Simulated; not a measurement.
# LuAl₃ in the zone of its parent lattice

LuAl₃ in the cubic space group Pm3̄m; a = 4.169 Å. Its primitive cell is four times as large as that of a simpler lattice with one atom a cell, if the elements that take turns on its sites are counted as one. The map shows how much of each wave vector k of the small cell the states hold. For this picture levels are drawn 200 meV wide (full width at half height); bright means much weight. Calculated with the LDA functional (a plane-wave cutoff of 420 eV and 8 × 8 × 8 k-points). Zero is the Fermi level. Labels are those of the small cell's zone, taken as ideal.

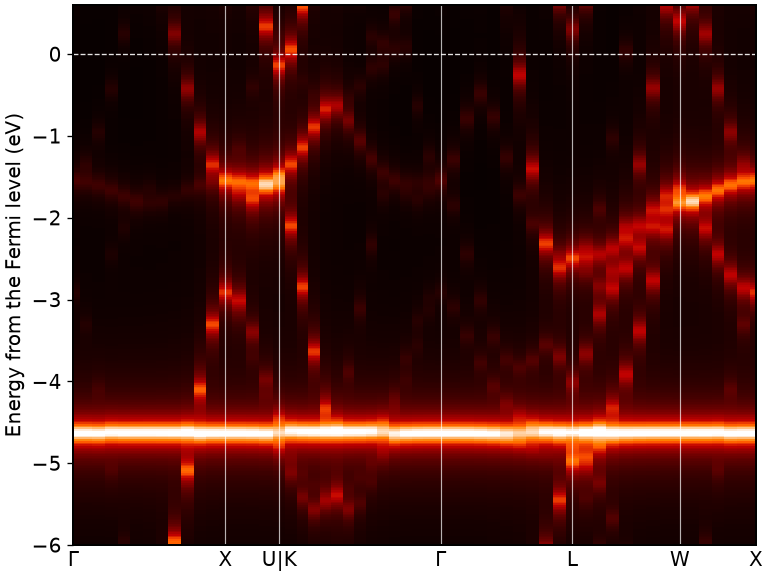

Levels that hold at least 0.8 of a state, those at one energy counted together, carry 6 % of the filled weight down to −5.0 eV, fragments under one half 70 %. Levels that share a state thus hold most of the filled weight in this range. Deeper bands aren't counted, and may be mixed less or more.

## Read from the plot

1. Why are some of the bands faint?

## Answers

1. The true cell is four times as large, so four wave vectors of the small cell fold onto one, and the order mixes their states. A state's shares over them add up to one. A state that is faint here has its weight at the others.

Spin–orbit coupling is left out; it splits the Lu 4f level in two, over 1 eV apart. LDA also puts this level too high.

Measured cost: 3.5 s on 4 threads of Intel Xeon Platinum 8375C at 2.90GHz (Ice Lake), shared host (SCF, states at listed k-points, bands and DOS, LDA, LuAl3, 4 atoms, k-mesh 8×8×8, cutoff 420 eV, dense mesh 12×12×12).
